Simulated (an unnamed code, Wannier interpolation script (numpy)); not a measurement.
# Strain and the Hall conductivities of W, part 2 of 2

How sensitive is the Hall response of W to the lattice?

unnamed code; PBE, plane waves, spinors with spin–orbit coupling; Wannier interpolation.

So far, spin Hall conductivity: step 4 (sums over the zone) -817; step 7 (interpolation on dense meshes) -870.

### Step 8. The state with spin–orbit coupling, the unnamed code

Level of this step: PBE plane-wave DFT on spinors with spin-orbit coupling, PAW potentials (unnamed code).

The cell is changed (axial strain -0.040, counted from the unstrained cell), and the chain is run anew.

The cell differs from the one that the last finished run ended in (a 2.749 → 2.743 Å, b 2.749 → 2.743 Å, c 2.749 → 2.743 Å, α 112.7 → 107.9°, β 112.7 → 107.9°, γ 103.1 → 112.7°).

input.yaml

```yaml
crystal:
  lattice:
    - [-1.6149741, 1.6149741, 1.5190512]
    - [1.6149741, -1.6149741, 1.5190512]
    - [1.6149741, 1.6149741, -1.5190512]
  atoms:
    - { symbol: W, position: [0.0, 0.0, 0.0] }
kpoints:
  mp_grid: { grid: [9, 9, 9] }
  band_path:
    path:
      - [0.0, 0.0, 0.0]
      - [0.0, 0.0, 0.5]
      - [-0.5, 0.5, 0.5]
      - [0.0, 0.0, 0.0]
      - [0.4711840008, 0.4711840008, -0.4711840008]
      - [-0.4711840008, 0.5288159992, 0.4711840008]
    npoints: 15
scf:
  occupations: { method: fermi_dirac, width: 0.05 }
  n_extra_bands: 14
  max_iter: 120
hamiltonian:
  xc: pbe
magnetization:
  noncollinear: true
  spin_orbit: true
output:
  write_bands: true
  eigenvalues: true
checkpoint:
  write: ck
```

The run is started by

```
$ dft run input.yaml --threads 2 --pin off --max-ram 5120MiB --backend cpu --events-out ev --progress --plain --runs-dir out
```

Numbers of over 12 decimals in the logs are rounded to 6 here.

The log of the run:

```text
[...]
Crystal: 1 atoms, lattice volume = 15.848 Å³
Basis set: ecut = 420 eV, 313 PW (Γ)
Bands: 28, of which v1, the nominal top of the filled ones, is band 14 counted from 1 (13 counted from 0)
Symmetry: 16 space group operations + 16 with time reversal
[...]
k-points: 75 of 729
Projection manifold: j_resolved (fully-relativistic pseudo-atomic orbitals)
[...]
k-point 0: bands = [... 10 lower, 20.8186, 20.8186, 21.5252, 21.5252, 21.9398, 21.9398, 24.3673, 24.3673, ... 10 higher]
  k-point 1: bands = [... 10 lower, 20.7978, 20.7978, 21.3798, 21.3798, 22.3259, 22.3259, 23.9328, 23.9328, ... 10 higher]
  k-point 2: bands = [... 10 lower, 20.5952, 20.5952, 20.7294, 20.7294, 23.5432, 23.5432, 23.9355, 23.9355, ... 10 higher]
  k-point 74: bands = [... 10 lower, 17.0388, 17.0388, 26.3075, 26.3075, 26.9470, 26.9470, 27.6517, 27.6517, ... 10 higher]
[key lines of the parts left out:]
SCF converged after 6 iterations
Magnetization: |M| = 0.0000 μB,  M = (+0.0000, +0.0000, +0.0000) μB
Free energy (F): -10409.456500 eV
Fermi energy:    22.665137 eV
```

It took 3.5 s on 2 threads of Arm Neoverse V2, shared host; peak memory 0.34 GiB; 6.8 s of CPU time.

Numbers from this step:

- Fermi energy: 22.67 eV

The run, held to time reversal, converged; its Fermi energy lies at 22.67 eV on this program's zero.

### Step 9. Wannier functions

The Wannier step is made anew for this run.

Trial orbitals: W 6s, W 6p and W 5d (18 spinor functions). The windows are counted from the Fermi energy of the run before: outer to 39.4 eV above it, frozen to 3.0 eV.

input.yaml, the sections that differ from step 8:

```yaml
kpoints:
  mp_grid: { grid: [9, 9, 9] }
checkpoint:
  read: ck
output:
  wannier:
    kmesh: [6, 6, 6]
    projections:
      - { species: W, l: s, shell: 6 }
      - { species: W, l: p, shell: 6 }
      - { species: W, l: d, shell: 5 }
    seedname: w
    disentanglement:
      window: [12.87, 62.1]
      frozen_window: [12.87, 25.67]
      conv_tol: 1.0e-07
      mix: 1.0
    minimise: true
    conv_tol: 1.0e-05
    max_iter: 1500
    write_tb: true
# crystal, scf, hamiltonian, magnetization: as in step 8
```

The log of the run:

```text
[...]
Crystal: 1 atoms, lattice volume = 15.848 Å³
Basis set: ecut = 420 eV, 313 PW (Γ)
Bands: 28, of which v1, the nominal top of the filled ones, is band 14 counted from 1 (13 counted from 0)
Symmetry: 16 space group operations + 16 with time reversal
[...]
k-points: 75 of 729
Projection manifold: j_resolved (fully-relativistic pseudo-atomic orbitals)
[...]
k-point 1: bands = [... 10 lower, 20.7978, 20.7978, 21.3798, 21.3798, 22.3259, 22.3259, 23.9328, 23.9328, ... 10 higher]
  k-point 2: bands = [... 10 lower, 20.5952, 20.5952, 20.7294, 20.7294, 23.5432, 23.5432, 23.9355, 23.9355, ... 10 higher]
  k-point 74: bands = [... 10 lower, 17.0388, 17.0388, 26.3075, 26.3075, 26.9470, 26.9470, 27.6517, 27.6517, ... 10 higher]
[...]
[key lines of the parts left out:]
SCF converged after 2 iterations
Magnetization: |M| = 0.0000 μB,  M = (+0.0000, +0.0000, +0.0000) μB
Free energy (F): -10409.456500 eV
Fermi energy:    22.665140 eV
```

It took 19 s on 2 threads; peak memory 0.65 GiB.

Read from the output:

```
gauge-invariant spread                         : 17.01 Å²
total spread                                   : 20.54 Å²
line searches of the spread                    : 41
subspace iterations                            : 95
mean miss of frozen states between mesh points : 0.005696 eV
```

### Step 10. Berry-phase sums

The script again builds its own model from the overlaps and sums it.

berry.in

```
seed = w
model = projections
fermi_energy = 22.66514
temperature = 100
threads = 2
electrons = 6
meshes = 30 30 30  60 60 60  96 96 96
reduce_mesh = true
outer_window = 12.87 60.30
frozen_window = 12.87 25.67
subspace_iterations = 15
spread_steps = 150
start = atomic
broadening = 0.2
bands_file = bands.tsv
path = 0 0 0  0 0 0.5  -0.5 0.5 0.5  0 0 0  0.471184 0.471184 -0.471184  -0.471184 0.528816 0.471184
check_window = 1.5
```

The run is started by

```
$ python berry.py berry.in
```

The log of the run:

```text
Wannier interpolation of Berry-phase quantities

 bands 44, functions 18, k-points 216 (6 6 6), neighbours 12
 states in the outer window: 28 to 34; frozen: 4 to 12
 subspace: Omega_I = 17.3449 A^2 after 15 iterations; least singular value of the projections 4.77e-02; spread descent 134 steps; share on the trial orbitals 0.9903
 total spread 21.1449 A^2
   n      centre (A)                     spread (A^2)
   1   -0.0002    0.8428   -0.0002     1.2488
   2    0.8428   -0.0005    0.0003     1.2489
   3    0.0000    0.0002    0.8232     1.3128
   4    0.0003   -0.0002   -0.8231     1.3129
   5    0.8428    0.0001   -0.0001     1.2488
   6   -0.8428    0.0001   -0.0002     1.2488
[...]
sums are averaged over 32 operations of the point group (16 with time reversal)
 Fermi level of the model for 6 electrons at 100 K: 22.6545 eV (-11 meV from the typed one)

 bands on the path within 1.5 eV of the Fermi level: miss against the run's own, r.m.s. 13.7 meV, largest 49 meV (482 levels)
 model ready after 16 s

 anomalous Hall conductivity at the Fermi level (S/cm)
   mesh            T = 0: yz          zx          xy    |  T: yz          zx          xy       seconds   points summed
   30   30   30          0.0         0.0         0.0  |         0.0         0.0         0.0       6.6     27000
   60   60   60          0.0         0.0         0.0  |         0.0         0.0         0.0       5.4     22032
   96   96   96          0.0         0.0         0.0  |         0.0         0.0         0.0      18.5     75384
 mesh 30 30 30: spin Hall z:xy x:yz y:zx    -810.5    -865.8    -878.4; orbital    4646.8    4665.5    4755.8; Nernst   0.000   0.000   0.000
 mesh 60 60 60: spin Hall z:xy x:yz y:zx    -818.8    -872.3    -888.6; orbital    4650.3    4666.5    4756.5; Nernst   0.000   0.000   0.000
 mesh 96 96 96: spin Hall z:xy x:yz y:zx    -815.3    -868.3    -885.4; orbital    4654.0    4666.2    4756.8; Nernst   0.000   0.000   0.000
 largest part removed by the averaging on the shifted mesh 30 30 30 (noise of model and mesh): ahc 0, shc 6, ohc 46

 at the Fermi level, T = 100 K: states below 5.997, density of states 0.411 /eV a cell
[...]
plasma energies xx yy zz (eV):    6.514    6.514    6.696
[...]
spin Hall conductivity ((hbar/e) S/cm); rows current, columns field
   x         0.0        0.0        0.0
             0.0        0.0     -868.3
             0.0      885.4        0.0
   y         0.0        0.0      868.3
             0.0        0.0        0.0
          -885.4        0.0        0.0
   z         0.0     -815.3        0.0
           815.3        0.0        0.0
             0.0        0.0        0.0
 orbital (atom-centred) Hall conductivity ((hbar/e) S/cm); rows current, columns field
   x         0.0        0.0        0.0
             0.0        0.0     4666.2
             0.0    -4756.8        0.0
   y         0.0        0.0    -4666.2
             0.0        0.0        0.0
          4756.8        0.0        0.0
   z         0.0     4654.0        0.0
         -4654.0        0.0        0.0
             0.0        0.0        0.0
[...]
done after 46 s
```

The job ended after 46 s (2 threads; peak memory 0.42 GiB).

The model follows the run's bands within 1.5 eV of the Fermi energy to 14 meV r.m.s. and 49 meV at worst, inside the 50 and 400 meV that were set as limits.

On the meshes from coarse to fine the spin Hall component z:xy at 100 K reads -810, -819 and -815 (hbar/e) S/cm. The last step changes it by under 1 %, so at the Fermi energy the sum has settled for this model.

### Step 11. Trends

```
                run  spin Hall conductivity ((hbar/e) S/cm)  miss along the path near the Fermi energy, r.m.s. (eV)  core-minutes
         unstrained                                    -817                                                  0.0117           1.6
axial strain +0.080                                    -870                                                  0.0237           2.6
axial strain -0.040                                    -815                                                  0.0137           2.3
```

The runs together, line z:xy. Spin Hall conductivity, z:xy against shift of the Fermi energy, zero at the neutral filling; values in (hbar/e) S/cm:

| shift of the Fermi energy (eV) | unstrained | axial strain +0.080 | axial strain -0.040 |
| --- | --- | --- | --- |
| -1.4 | -710 | -686 | -911 |
| -1.2 | -902 | -665 | -986 |
| -1.0 | -1030 | -854 | -1220 |
| -0.8 | -1098 | -1032 | -1247 |
| -0.6 | -1031 | -1124 | -1131 |
| -0.4 | -964 | -1086 | -1015 |
| -0.2 | -894 | -989 | -908 |
| 0.0 | -817 | -870 | -815 |
| 0.2 | -747 | -759 | -736 |
| 0.4 | -628 | -626 | -652 |
| 0.6 | -527 | -527 | -578 |
| 0.8 | -446 | -448 | -518 |
| 1.0 | -392 | -352 | -481 |
| 1.2 | -350 | -196 | -463 |
| 1.4 | -313 | -84.2 | -447 |

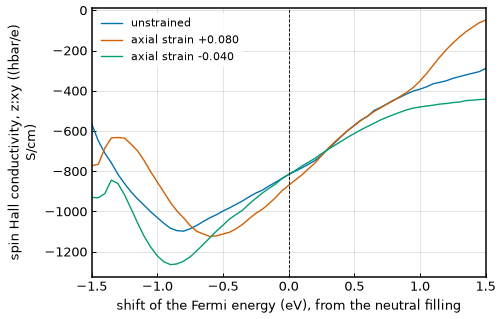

Spin Hall conductivity, z:xy against shift of the Fermi energy.

The three components z:xy, x:yz and y:zx, in (ħ/e) S/cm:

| run | z:xy | x:yz | y:zx |
| --- | --- | --- | --- |
| unstrained | -817 | -817 | -817 |
| axial strain +0.080 | -870 | -973 | -945 |
| axial strain -0.040 | -815 | -868 | -885 |

### Step 12. Results

```json
{
  "spin Hall conductivity z:xy, unstrained": "-817 (hbar/e) S/cm",
  "spin Hall conductivity z:xy, axial strain +0.080": "-870 (hbar/e) S/cm",
  "spin Hall conductivity z:xy, axial strain -0.040": "-815 (hbar/e) S/cm"
}
```

What this shows: The component that moves most, x:yz, spans -973 to -817 (ħ/e) S/cm over the 3 runs whose values stand, and z:xy spans -870 to -815. The key l_leaves_out is set in some of the runs alone, so the orbital Hall values in their logs rest on different operators. Some of the Wannier steps also ran the program's own minimisation, which adds to their cost and isn't used in the sums. Axial strain changes the main axis by the stated share at fixed volume. Only the intrinsic part is computed; wherever there are carriers, scattering adds side-jump and skew parts of either sign.

[Logs and program files are shortened in this print: banners, set-up blocks, solver, clock and traceback lines can be left out without a mark of their own.]

[Logs are printed without paths, hosts, clocks, repeated set-up lines and the standing remarks that a program may print on its own settings, such as how far it seeks lower states.]

[Hosts, paths, dates, database ids (printed as entryN), source tags and the programs' standing remarks are cut or masked in the printed files.]

[Where a cell is said to come from a database of computed structures, the database is the Materials Project.]

[Lattice constants of own cells that a recipe calls measured were typed without a cited source.]
